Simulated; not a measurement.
## Single-point calculation of Ru15Pt (part 1 of 2)

System: Ru15Pt (slab, 16 atoms in the cell).
Method: DFT PBE, scalar-relativistic, plane waves, PAW, no spin polarisation.

The structure derives from an entry of the Crystallography Open Database. It belongs to a series of runs on one base structure; here: Pt in place of Ru. Figures and captions count atoms from 1; the log counts them from 0 in places.

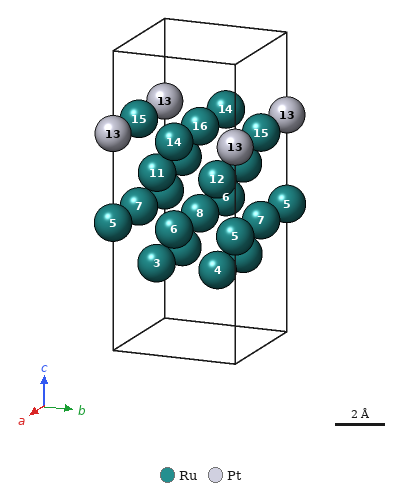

The structure (spheres-only view of the cell of the calculation, with the vacuum cut short, seen slightly off an axis; atoms are numbered from 1 in the order of the input). An atom can appear more than once, as a periodic image.

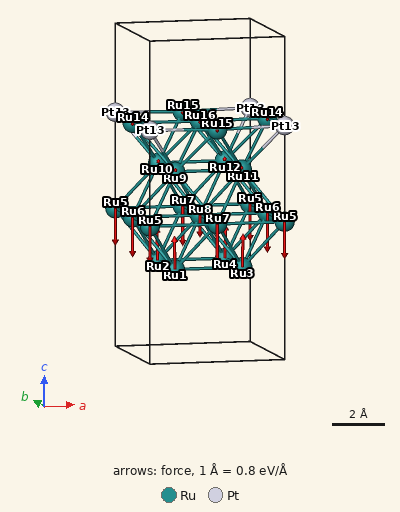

Forces on the atoms as red arrows (ball-and-stick view of the cell of the calculation, with the vacuum cut short, seen slightly off an axis; atoms are numbered from 1 in the order of the input); the smallest are left out. The largest act on Ru6, Ru7 (1.27 eV/Å); Ru5 (1.19 eV/Å); Ru1, Ru2, Ru3, Ru4 (1.07 eV/Å); Ru8 (0.72 eV/Å). The geometry is not a stationary point of this energy.

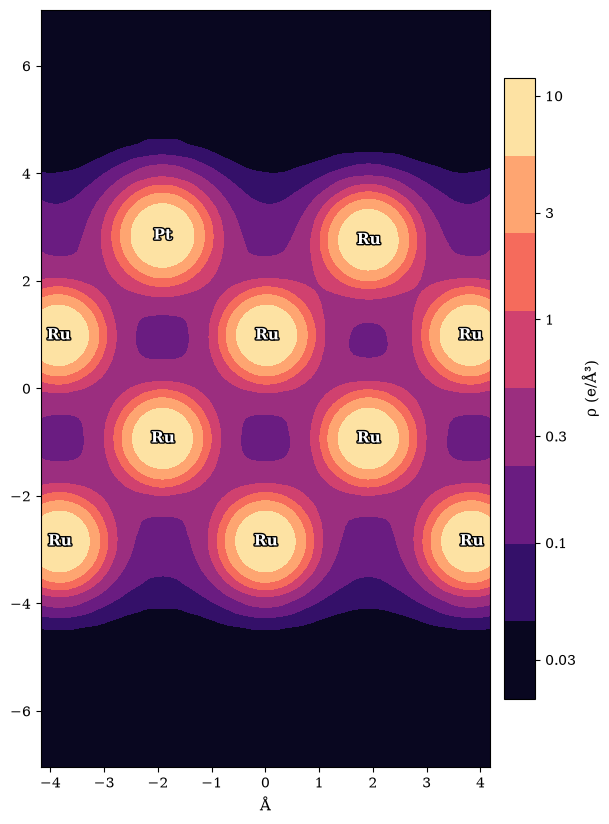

Valence electron density on the (11̄0) plane of the calculation cell, a cut from vacuum to vacuum. Ru–Ru (2.59 Å): ρ at the midpoint is about 0.48 e/Å³. Ru–Pt (2.68 Å): ρ at the midpoint is about 0.42 e/Å³. Ru–Ru (2.69 Å): ρ at the midpoint is about 0.4 e/Å³. Ru–Ru (2.73 Å): ρ at the midpoint is about 0.37 e/Å³. The density dies away to nearly zero in the vacuum. The fields are those of the smooth PAW valence density.

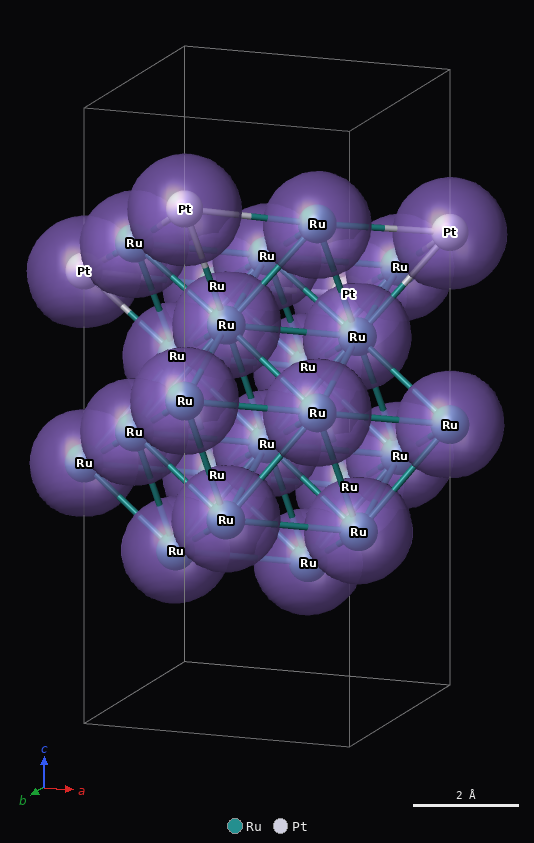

Isosurface of the valence pseudo-density at 0.6 e/Å³ (purple), seen at an oblique angle. Sticks mark near contacts. At this value the density breaks into separate islands; it holds about 80 % of the electrons treated as valence (semicore included). It is pinched off along the Ru–Ru (2.59 Å), Ru–Pt (2.68 Å), Ru–Ru (2.68 Å) and Ru–Ru (2.73 Å) contacts. On the grid the lowest density along these lines, outside the cores, is 0.48 e/Å³ (Ru–Ru, 2.59 Å), 0.42 e/Å³ (Ru–Pt, 2.68 Å), 0.42 e/Å³ (Ru–Ru, 2.68 Å) and 0.37 e/Å³ (Ru–Ru, 2.73 Å).

The input and output of the run follow.

The input
```yaml
crystal:
  lattice:
    - [5.41643794, 0.0, 0.0]
    - [0.0, 5.41643794, 0.0]
    - [0.0, 0.0, 23.7450001716]
  atoms:
    - { symbol: Ru, position: [0.25, 0.25, 0.3790271609] }
    - { symbol: Ru, position: [0.25, 0.75, 0.3790271609] }
    - { symbol: Ru, position: [0.75, 0.25, 0.3790271609] }
    - { symbol: Ru, position: [0.75, 0.75, 0.3790271609] }
    - { symbol: Ru, position: [0.0, 0.0, 0.4596757203] }
    - { symbol: Ru, position: [0.0, 0.5, 0.4596757203] }
    - { symbol: Ru, position: [0.5, 0.0, 0.4596757203] }
    - { symbol: Ru, position: [0.5, 0.5, 0.4596757203] }
    - { symbol: Ru, position: [0.2528853866, 0.2528853866, 0.5404229558] }
    - { symbol: Ru, position: [0.2528853866, 0.7471146134, 0.5404229558] }
    - { symbol: Ru, position: [0.7471146134, 0.2528853866, 0.5404229558] }
    - { symbol: Ru, position: [0.7471146134, 0.7471146134, 0.5404229558] }
    - { symbol: Pt, position: [0.0, 0.0, 0.6186148343] }
    - { symbol: Ru, position: [0.0, 0.5, 0.6159980406] }
    - { symbol: Ru, position: [0.5, 0.0, 0.6159980406] }
    - { symbol: Ru, position: [0.5, 0.5, 0.6150792839] }
basis:
  ecutwfc: 420.0
  fft_grid_basis: typed
kpoints:
  mp_grid: { grid: [9, 9, 1] }
hamiltonian:
  xc: pbe
  pseudopotentials: { kind: paw }
scf:
  occupations: { method: gaussian, width: 0.1 }
output:
  forces: true
  eigenvalues: true
  band_densities:
    - { e_range: [-2.0, -1.0] }
    - { e_range: [-1.0, -0.5] }
    - { e_range: [-0.5, -0.25] }
    - { e_range: [-0.25, 0.0] }
    - { e_range: [0.0, 0.25] }
    - { e_range: [0.25, 0.5] }
    - { e_range: [0.5, 1.0] }
    - { e_range: [1.0, 1.5] }
  band_residual_tolerance: 1.0e-05
  write_potential: true
  elf: true
  write_density: true
  volumetric_format: npy
efield:
  axis: 3
  dipole_correction: true
  ramp_width: 0.04
checkpoint:
  read: start.run
  write: ck
  compress: false
  write_wavefunctions: false
  write_every: 100000
```

Command:
```bash
dft run input.yaml --threads 4 --pin off --max-ram 8847MiB --backend cpu --events-out ev --progress --plain --runs-dir out
```

What the program printed
```
Engine: dft, aarch64-unknown-linux-gnu
Pseudopotentials: kind: paw
Pseudopotential: Ru, paw, valence charge 16, recommended cutoff 420 eV (normal), Ru.paw
Pseudopotential: Pt, paw, valence charge 18, recommended cutoff 420 eV (normal), Pt.paw
Functional definition: PBE
  parameter kappa = 0.804
  parameter beta = 0.06672455060314922
  exchange = pbe_x(kappa = kappa, mu = beta*pi^2/3)
  correlation = pbe_c(beta = beta)
Crystal: 16 atoms, lattice volume = 696.626 Å³
Basis set: ecut = 420 eV, 13595 PW (Γ), exchange–correlation on 80×80×320 points (8 copies of the dense FFT grid, shifted against one another)
Bands: 155, of which v1, the nominal top of the filled ones, is band 129 counted from 1 (128 counted from 0)
Symmetry: 8 space group operations
Space group: P4mm (ITA 99), of the structure as read, at distance tolerance 8.9e-5 Å
k-points: 15 of 81
Non-local potential: Ru, projectors of the file, l = 0: 3, l = 1: 2, l = 2: 2, l = 3: 1
Non-local potential: Pt, projectors of the file, l = 0: 3, l = 1: 2, l = 2: 2, l = 3: 1
PAW form: soft (Blöchl's): semilocal exchange-correlation on the pseudo side does not see the compensation charge
PAW one-centre angular grid: Ru, 590 points (default); XC on 64 Gauss nodes
PAW one-centre angular grid: Pt, 590 points (default); XC on 64 Gauss nodes
Initial density: read from a saved state, or passed on in memory by an earlier SCF of this step, an earlier step, the calling program or the single point that the run made first
Stability of the state it starts from, as read at its close in the unpolarized treatment: not read negative (Ritz values of 1 − χ₀K, real part plus size of imaginary part, from 1.3 to 1.9, by its mixing steps under the symmetry group of the SCF that read it)
Initial wavefunctions: pseudopotential atomic-orbital guess
Functional: x = pbe(κ = 0.804, μ = 0.2195149727645171), c = pbe(β = 0.06672455060314922)
iter 1 solved again at ethr=4.10e-5 eV; its pass at ethr=3.10e-3 eV (dr2=1.06e-1 eV) is discarded
SCF iter   1: F=—  HF=-100691.253218 eV  |F-HF|=—  |Δ(HF+E_count)|=         —  Δρ=2.01e-3  dr2=1.10e-1  ethr=4.10e-5  p=-0.018 e·Å  D=-4.62e-3 V/Å  ΔV_dip=0.11 eV  dr2_dipole=2.38e-2  V_vac-E_F(+/−)=5.05/4.94 eV  ⟨swp⟩=2.7  Hψ=14163  notcnv=0
efield: sawtooth ramp at fractional position 0.9800 (handed on by an earlier solve), width 0.0400; the density the first Hamiltonian is built on has a dipole p = -0.018 e·Å; the dipole correction subtracts the counter field D = -4.62e-3 V/Å, which shifts the + side's vacuum level by +0.11 eV against the − side's; the planar-averaged density in the ramp window peaks in size at 5.8e-7 e/Å³
preconditioner: auto → LDOS  [metal: Δε(μ)=0.007 eV  Ē_g=4.163 eV  σ=0.100 eV  W_gap=0.04  n_scr=128 (ndim 8)  ℏωp=16.0 eV  f_vac=0.608  D(μ)=20.64/eV (n_scr^D=128)  β→1.0]
SCF iter   2: F=—  HF=-100691.249088 eV  |F-HF|=—  |Δ(HF+E_count)|=   4.13e-3  Δρ=8.46e-4  dr2=1.23e-2  ethr=4.10e-5  p=-0.018 e·Å  D=-4.57e-3 V/Å  ΔV_dip=0.11 eV  dr2_dipole=2.19e-3  V_vac-E_F(+/−)=5.01/4.90 eV  ⟨swp⟩=1.0  Hψ=2325  notcnv=0
SCF iter   3: F=—  HF=-100691.249121 eV  |F-HF|=—  |Δ(HF+E_count)|=   3.31e-5  Δρ=1.86e-4  dr2=2.96e-4  ethr=4.76e-6  p=-0.019 e·Å  D=-4.92e-3 V/Å  ΔV_dip=0.12 eV  dr2_dipole=1.70e-6  V_vac-E_F(+/−)=5.01/4.89 eV  ⟨swp⟩=1.7  Hψ=2860  notcnv=0
SCF iter   4: F=—  HF=-100691.249147 eV  |F-HF|=—  |Δ(HF+E_count)|=   2.62e-5  Δρ=5.27e-5  dr2=2.34e-5  ethr=1.15e-7  p=-0.018 e·Å  D=-4.76e-3 V/Å  ΔV_dip=0.11 eV  dr2_dipole=3.52e-8  V_vac-E_F(+/−)=5.00/4.89 eV  ⟨swp⟩=2.5  Hψ=3789  notcnv=0
SCF iter   5: F=—  HF=-100691.248461 eV  |F-HF|=—  |Δ(HF+E_count)|=   6.86e-4  Δρ=2.00e-5  dr2=3.91e-6  ethr=9.06e-9  p=-0.019 e·Å  D=-4.84e-3 V/Å  ΔV_dip=0.11 eV  dr2_dipole=1.10e-7  V_vac-E_F(+/−)=5.00/4.89 eV  ⟨swp⟩=2.6  Hψ=4256  notcnv=0
SCF iter   6: F=—  HF=-100691.248462 eV  |F-HF|=—  |Δ(HF+E_count)|=   6.99e-7  Δρ=6.72e-6  dr2=5.66e-7  ethr=1.51e-9  p=-0.019 e·Å  D=-4.83e-3 V/Å  ΔV_dip=0.11 eV  dr2_dipole=7.37e-9  V_vac-E_F(+/−)=5.00/4.89 eV  ⟨swp⟩=2.6  Hψ=4113  notcnv=0
SCF iter   7: F=-100691.248462 eV  HF=-100691.248462 eV  |F-HF|=2.70e-7  |Δ(HF+E_count)|=   4.59e-8  Δρ=1.92e-6  dr2=3.90e-8  ethr=3.88e-11  p=-0.019 e·Å  D=-4.84e-3 V/Å  ΔV_dip=0.11 eV  dr2_dipole=4.26e-9  V_vac-E_F(+/−)=5.00/4.89 eV  ⟨swp⟩=21.6  Hψ=21330  notcnv=0
SCF 1 converged in 7 iterations: F = -100691.248462 eV  dr2 = 3.90e-8
  greatest PAW one-centre occupation: 1.000 electrons in one spin orbital (limit 2), on the Pt atom at site 12 (counted from 0), in its partial waves of l = 0
NSCF: frozen V_eff on 15 k-points
efield: sawtooth ramp at fractional position 0.9800 (kept from the solve that this one continues, or follows in the run), width 0.0400; the density the first Hamiltonian is built on has a dipole p = -0.019 e·Å; the dipole correction subtracts the counter field D = -4.84e-3 V/Å, which shifts the + side's vacuum level by +0.11 eV against the − side's; the planar-averaged density in the ramp window peaks in size at 5.5e-7 e/Å³
WARN: The output density's exchange-correlation potential varies sharply where the density is thin. Do not read a vacuum level from v_tot or v_xc, or from such a field of the output density. On a cell that repeats whose density bears no net charge and no dipole along the vacuum's axis use v_es (v_loc + v_h of the components); under efield.dipole_correction with no amplitude use v_es + v_field, which holds any external_charges[].barrier, or the levels of the report's work_function block, which leave it out; under a non-zero efield.amplitude the vacuum is tilted and has no level; on a cell that repeats and bears such a dipole with no correction it is tilted too, and efield.dipole_correction with no amplitude gives each side of its ramp a level where efield: is served; in a cell that repeats whose density bears a net charge (total_charge, or a fill off its count) it is curved and has none; of a slab under crystal.periodic whose density bears no net charge use v_es, which has a level on each side, short of where the two are joined; of another it falls or rises all the way out and has none; of a slab beside external_charges read slab_vacuum_level instead, which it has where they leave it neutral. The grid or the basis barely resolves most such structure, and the values can differ between equally converged runs; as a rule a tighter scf.convergence.dr2_threshold does not remove it. Where the density itself ripples (under the LDA too) a higher basis.ecutwfc lessens it. The files hold the spikes' plane waves up to the density's cutoff. Files: v_tot_of_output_density and the like, and their columns of v_z.tsv (output.write_potential); v_xc_of_output_density and the like, and their columns of v_comp_z.tsv (output.write_potential_components). Measured: with its Gaussian average of σ = 0.25 Å subtracted twice, the exchange-correlation potential is over 0.1 eV at 2 of the grid points where the equally averaged density (valence and model cores) is under 1e-3 e/Å³, and 0.145 eV at the most among them, at an averaged density of 3.7e-9 e/Å³. The input density's (outcome.potential() and, of a run that writes arrays, v_tot and v_xc) is over 0.1 eV, so measured, at 1601 points of its own thin density, 0.234 eV at the most. See output.write_potential in the manual, Limitations
SCF converged after 7 iterations
Free energy (F): -100691.248462 eV
Harris-Foulkes:  -100691.248462 eV  (|F-HF|=2.70e-7)
Internal energy: -100691.143784 eV  (E = F + TS)
E sigma→0 (E₀):  -100691.196123 eV
Entropy (-TS):   -0.104679 eV (-6.542 meV/atom)
Fermi energy:    4.032492 eV
Dipole field:    D = -0.004887 V/Å  (p = -0.018812 e·Å, saw-weighted, corrected)
Work function:   Φ+ = 5.0017 eV   Φ− = 4.8857 eV
Levels:          The Fermi level and band energies are counted from a zero that moves with the ramp; work functions are not
```

Run time: the run behind this (16 atoms in its input) took 2.6 min of wall time on 4 threads of Arm Neoverse V2, with a peak memory of 3.3 GiB. The host was shared, so the time is rough. The program was a development build.
